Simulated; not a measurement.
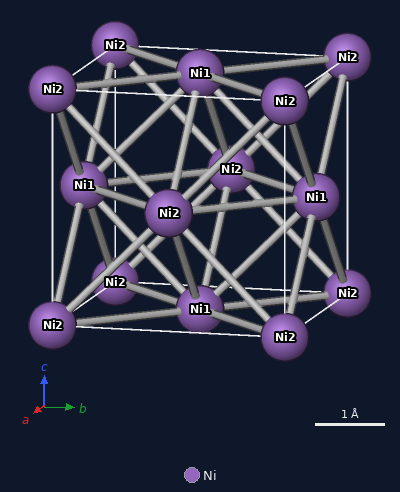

The structure (ball-and-stick view of the cell 2 times as large as that of the calculation, set on its symmetry axes, seen slightly off an axis; atoms are numbered from 1 in the order of the input). An atom can appear more than once, as a periodic image. Near neighbours in the periodic cell (some may lie outside the picture): Ni has 12 Ni at 2.49 Å.

# Single-point calculation of Ni

- system: Ni (2 atoms in the cell)
- method: DFT, PBE, dispersion d3bj, plane waves, PAW, spin-polarised

The structure derives from an entry of the Crystallography Open Database. Figures and captions count atoms from 1; the log counts them from 0 in places.

**Input**
```yaml
crystal:
  lattice:
    - [0.0, -1.7592606532, -1.7592606532]
    - [0.0, 1.7592606532, -1.7592606532]
    - [3.5185213065, 0.0, 0.0]
  atoms:
    - { symbol: Ni, position: [0.5, 0.5, 0.5], spin: 0.75 }
    - { symbol: Ni, position: [0.0, 0.0, 0.0], spin: 0.75 }
basis:
  ecutwfc: 420
kpoints:
  mp_grid: { grid: [14, 14, 10] }
hamiltonian:
  xc: pbe
  dispersion: d3bj
scf:
  occupations: { method: gaussian, width: 0.15 }
output:
  forces: true
  eigenvalues: true
  stress: true
magnetization:
  spin_polarized: true
```

Launched with:
```bash
dft run input.yaml --threads 2 --pin off --max-ram 5120MiB --backend cpu --events-out ev --progress --plain --runs-dir out
```

**Log**
```
Engine: dft, aarch64-unknown-linux-gnu
Pseudopotentials: kind: paw
Pseudopotential: Ni, paw, valence charge 18, recommended cutoff 420 eV (normal), Ni.paw
Functional definition: PBE
  parameter kappa = 0.804
  parameter beta = 0.06672455060314922
  exchange = pbe_x(kappa = kappa, mu = beta*pi^2/3)
  correlation = pbe_c(beta = beta)
Crystal: 2 atoms, lattice volume = 21.780 Å³
Basis set: ecut = 420 eV, 403 PW (Γ), exchange–correlation on 36×36×48 points (8 copies of the dense FFT grid, shifted against one another)
Bands: 23, of which v1, the nominal top of the filled ones, is band 18 counted from 1 (17 counted from 0)
Symmetry: 32 space group operations
Space group: Fm-3m (ITA 225), of the structure as read, at distance tolerance 2.8e-5 Å
Magnetic group: BNS 225.116 (UNI 1618), of the structure as read, at distance tolerance 2.8e-5 Å
k-points: 216 of 1960
Non-local potential: Ni, projectors of the file, l = 0: 3, l = 1: 2, l = 2: 3, l = 3: 1
PAW form: soft (Blöchl's): semilocal exchange-correlation on the pseudo side does not see the compensation charge
PAW one-centre angular grid: Ni, 590 points (default); XC on 64 Gauss nodes
Initial density: superposition of atomic densities (chi_scale 0.1, normalization cell)
Starting moments: Σ|m| = 1.5 μB on 2 of 2 sites
Initial wavefunctions: pseudopotential atomic-orbital guess
Functional: x = pbe(κ = 0.804, μ = 0.2195149727645171), c = pbe(β = 0.06672455060314922)
iter 1 solved again at ethr=2.84e-3 eV; its pass at ethr=3.10e-3 eV (dr2=1.02e0 eV) is discarded
SCF iter   1: F=—  HF=-11678.839044 eV  |F-HF|=—  |Δ(HF+E_count)|=         —  Δρ=7.97e-2 (↑1.17e-2 ↓7.97e-2)  dr2=1.02e0  dr2_m=2.62e-1  M=1.673 μB ∫|m|=1.776 μB  β_m=0.30  ethr=2.84e-3  ⟨swp⟩=1.0  Hψ=48953  notcnv=0
Mixer restart at iter 1: flushing history
preconditioner: auto → none  [metal: Δε(μ)=0.004 eV  Ē_g=9.364 eV  σ=0.150 eV  W_gap=0.01  n_scr=6 (ndim 8)  ℏωp=35.6 eV  f_vac=0.000  D(μ)=2.94/eV (n_scr^D=36)  sad-step TF]
SCF iter   2: F=—  HF=-11678.711407 eV  |F-HF|=—  |Δ(HF+E_count)|=   1.28e-1  Δρ=2.70e-2 (↑2.70e-2 ↓1.79e-2)  dr2=2.70e-2  dr2_m=7.43e-2  M=1.568 μB ∫|m|=1.689 μB  β_m=0.32  ethr=2.84e-3  ⟨swp⟩=2.0  Hψ=15123  notcnv=0
SCF iter   3: F=—  HF=-11679.346181 eV  |F-HF|=—  |Δ(HF+E_count)|=   6.35e-1  Δρ=1.97e-2 (↑1.97e-2 ↓9.06e-3)  dr2=3.99e-2  dr2_m=1.87e-2  M=1.504 μB ∫|m|=1.642 μB  β_m=0.58  ethr=7.51e-5  ⟨swp⟩=2.2  Hψ=19774  notcnv=0  defer=88
SCF iter   4: F=—  HF=-11680.215380 eV  |F-HF|=—  |Δ(HF+E_count)|=   8.69e-1  Δρ=2.26e-2 (↑9.63e-3 ↓2.26e-2)  dr2=1.26e-1  dr2_m=1.14e-2  M=1.345 μB ∫|m|=1.517 μB  β_m=0.79  ethr=7.51e-5  ⟨swp⟩=2.0  Hψ=18913  notcnv=0  defer=90
SCF iter   5: F=—  HF=-11680.365615 eV  |F-HF|=—  |Δ(HF+E_count)|=   1.50e-1  Δρ=8.32e-3 (↑5.86e-3 ↓8.32e-3)  dr2=2.52e-2  dr2_m=4.77e-4  M=1.281 μB ∫|m|=1.460 μB  β_m=0.79  ethr=7.51e-5  ⟨swp⟩=2.1  Hψ=17527  notcnv=0  defer=125
SCF iter   6: F=—  HF=-11680.383769 eV  |F-HF|=—  |Δ(HF+E_count)|=   1.82e-2  Δρ=6.08e-4 (↑6.08e-4 ↓2.34e-4)  dr2=6.61e-5  dr2_m=2.36e-5  M=1.263 μB ∫|m|=1.445 μB  β_m=0.90  ethr=6.99e-5  ⟨swp⟩=2.1  Hψ=16703  notcnv=0  defer=129
SCF iter   7: F=—  HF=-11680.384392 eV  |F-HF|=—  |Δ(HF+E_count)|=   6.24e-4  Δρ=7.71e-4 (↑1.35e-4 ↓7.71e-4)  dr2=8.30e-5  dr2_m=3.07e-5  M=1.260 μB ∫|m|=1.443 μB  β_m=0.90  ethr=1.84e-7  ⟨swp⟩=2.0  Hψ=17992  notcnv=0  defer=131
SCF iter   8: F=—  HF=-11680.384414 eV  |F-HF|=—  |Δ(HF+E_count)|=   2.16e-5  Δρ=2.35e-4 (↑4.09e-5 ↓2.35e-4)  dr2=7.79e-6  dr2_m=2.84e-6  M=1.259 μB ∫|m|=1.442 μB  β_m=0.95  ethr=1.84e-7  ⟨swp⟩=2.0  Hψ=12906  notcnv=0  defer=134
SCF iter   9: F=—  HF=-11680.384417 eV  |F-HF|=—  |Δ(HF+E_count)|=   2.93e-6  Δρ=1.44e-5 (↑2.07e-6 ↓1.44e-5)  dr2=2.27e-8  dr2_m=1.16e-8  M=1.259 μB ∫|m|=1.441 μB  β_m=0.91  ethr=2.16e-8  ⟨swp⟩=2.0  Hψ=13623  notcnv=0  defer=137
SCF iter  10: F=-11680.384417 eV  HF=-11680.384417 eV  |F-HF|=8.71e-10  |Δ(HF+E_count)|=   1.07e-8  Δρ=2.97e-6 (↑5.97e-7 ↓2.97e-6)  dr2=1.31e-9  dr2_m=4.64e-10  M=1.259 μB ∫|m|=1.441 μB  ethr=6.32e-11  ⟨swp⟩=3.7  Hψ=36561  notcnv=0
SCF 1 converged in 10 iterations: F = -11680.384417 eV  dr2 = 1.31e-9
  greatest PAW one-centre occupation: 1.001 electrons in one spin orbital (limit 2), on the Ni atom at site 1 (counted from 0), in its partial waves of l = 1
```

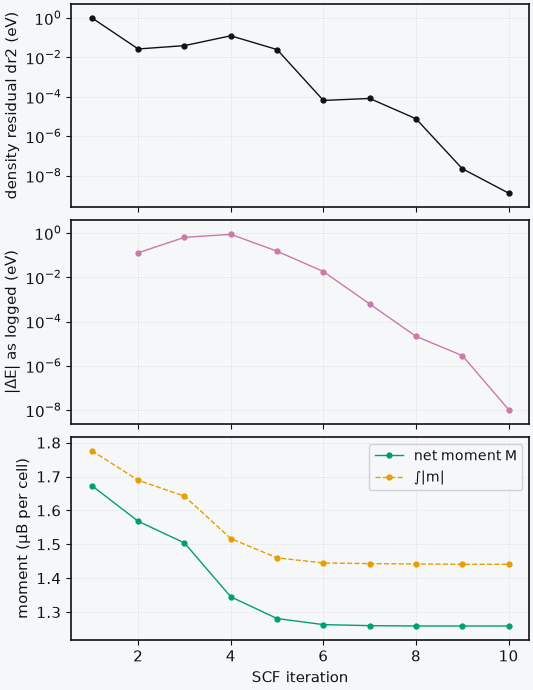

Convergence of the self-consistent field: density residual dr2, size of the energy change and magnetic moment against the SCF iteration. The residual comes down, with one marked jump up, by a factor of about 3, at step 4. The net moment goes from 1.7 to 1.3 μB per cell.

```
SCF converged after 10 iterations
Magnetization: 1.2585 μB (18.6293 up, 17.3707 down)
Absolute magnetization: 1.4429 μB (∫|ρ↑−ρ↓|, with the PAW one-centre terms)
Spin contamination: 0.0139 ħ² per cell (⟨S²⟩ above its minimum at these occupations)
Per-site moments (μB) at R_I (Å): [(0.6682382732562165, 1.0262877386457259), (0.6682382732562165, 1.0262877386457259)]
Free energy (F): -11680.384417 eV
Harris-Foulkes:  -11680.384417 eV  (|F-HF|=8.71e-10)
Internal energy: -11680.344673 eV  (E = F + TS)
E sigma→0 (E₀):  -11680.364545 eV
Entropy (-TS):   -0.039743 eV (-19.872 meV/atom)
Fermi energy:    18.162877 eV
--- Per-component energies (eV) ---
  E_band       = -569.252991
  E_kinetic    = 564.167777
  E_local      = -6877.021572  (includes V_loc(G=0)·N_el)
  E_nonlocal   = 1271.087698
  E_hartree    = 2870.615344
  E_xc         = -169.585971
  E_vxc        = -218.680141  (∫ρ·V_xc dr)
  E_paw        = -3259.253623  (= ΣΔE_a)
  E_vpaw       = -1050.034754  (= ΣTr[D̂ρ^β])
  E_aug_tail   = 0.001172  (compensation charges beyond the density's cutoff)
  E_ewald      = -6079.430531
  E_disp       = -0.924968  (pairwise vdW)
  E_smearing   = -0.039743  (= −TS)
  E_closure    = -0.000000  (closes the sum)
  Σ components = -11680.384417   (vs F -11680.384417, Δ=0.00e0)
--- Forces (eV/Å), atoms counted from 1 ---
  atom   1  Ni     0.00000000     0.00000000    -0.00000000
  atom   2  Ni     0.00000000     0.00000000     0.00000000
  max |Σ_I F_I| component: 1.63e-30 eV/Å
--- Stress (GPa, compression-positive) ---
       -6.854280       0.000000       0.000000
        0.000000      -6.857118      -0.000000
        0.000000       0.000000      -6.857118
  P = ⅓ Tr σ = -6.8562 GPa (-68.562 kbar)
--- Band table (eV; the first three rows and the last of 432) ---
  k-point 0 ↑: bands = ["-85.5084", "-85.4640", "-45.9735", "-45.8469", "-45.8469", "-45.7675", "-45.7653", "-45.7653", "9.0439", "13.4632", "13.9281", "15.7045", "15.7045", "15.7077", "16.8918", "16.8922", "17.6078", "17.6841", "17.6841", "20.5091", "27.2990", "32.8878", "32.8878"]
  k-point 1 ↑: bands = ["-85.5073", "-85.4651", "-45.9686", "-45.8449", "-45.8449", "-45.7728", "-45.7673", "-45.7673", "9.1745", "13.4704", "13.9684", "15.6605", "15.7412", "15.7412", "16.8482", "16.9092", "17.5898", "17.6186", "17.6186", "19.8471", "28.1919", "33.0894", "33.0894"]
  k-point 2 ↑: bands = ["-85.5041", "-85.4682", "-45.9545", "-45.8391", "-45.8391", "-45.7879", "-45.7731", "-45.7731", "9.5610", "13.4561", "14.0860", "15.5246", "15.8501", "15.8501", "16.7249", "16.9587", "17.4354", "17.4354", "17.5376", "18.5087", "30.2445", "33.6768", "33.6768"]
  k-point 215 ↓: bands = ["-84.6219", "-84.6219", "-45.0927", "-45.0927", "-45.0927", "-45.0927", "-45.0290", "-45.0290", "14.7435", "14.7435", "15.6658", "15.6658", "15.6658", "15.6658", "17.3949", "17.3949", "18.5617", "18.5617", "26.0002", "26.0002", "26.0002", "26.0002", "28.2273"]
```

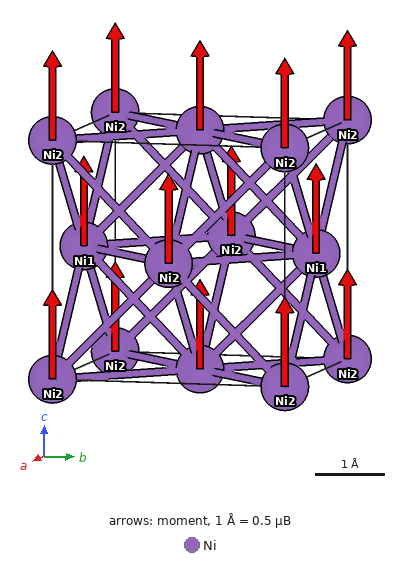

Magnetic moments of the sites as red arrows (ball-and-stick view of the cell 2 times as large as that of the calculation, set on its symmetry axes, seen slightly off an axis; atoms are numbered from 1 in the order of the input); small moments hardly show. The run is collinear, so the axis drawn is arbitrary. Site moments: Ni1, Ni2 (0.67 μB). They are counted near the atoms and needn't add up to the moment of the cell.

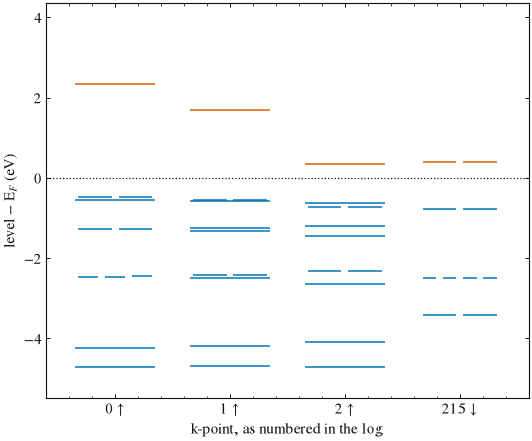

Kohn–Sham levels near the Fermi level (dotted) at the few k-points that the log prints; levels within 0.02 eV of each other stand side by side. The system is metallic on the full mesh.

**Key numbers**

| quantity | value |
| --- | --- |
| outcome | converged |
| space group (tolerance 0.01 Å) | Fm-3m (225) |
| electrons treated | 36 |
| free energy | −11680.3844 eV |
| Fermi energy | 18.163 eV |
| gap on the k-point mesh | none (metallic) |
| net moment of the cell | 1.26 μB |
| integrated absolute moment | 1.44 μB |
| pressure | −6.86 GPa |
| largest force (length of the vector) | under 0.001 eV/Å |
| hardware | 2 threads of Arm Neoverse V2, 24 GiB of memory available, shared host |
| wall time | 8.5 s (CPU time 16 s) |
| peak memory | 0.45 GiB |

**Notes**

Settings chosen away from the usual ones: hamiltonian.dispersion set to d3bj. The cell is under a tension of 6.9 GPa at this level, so it is not at its equilibrium volume.
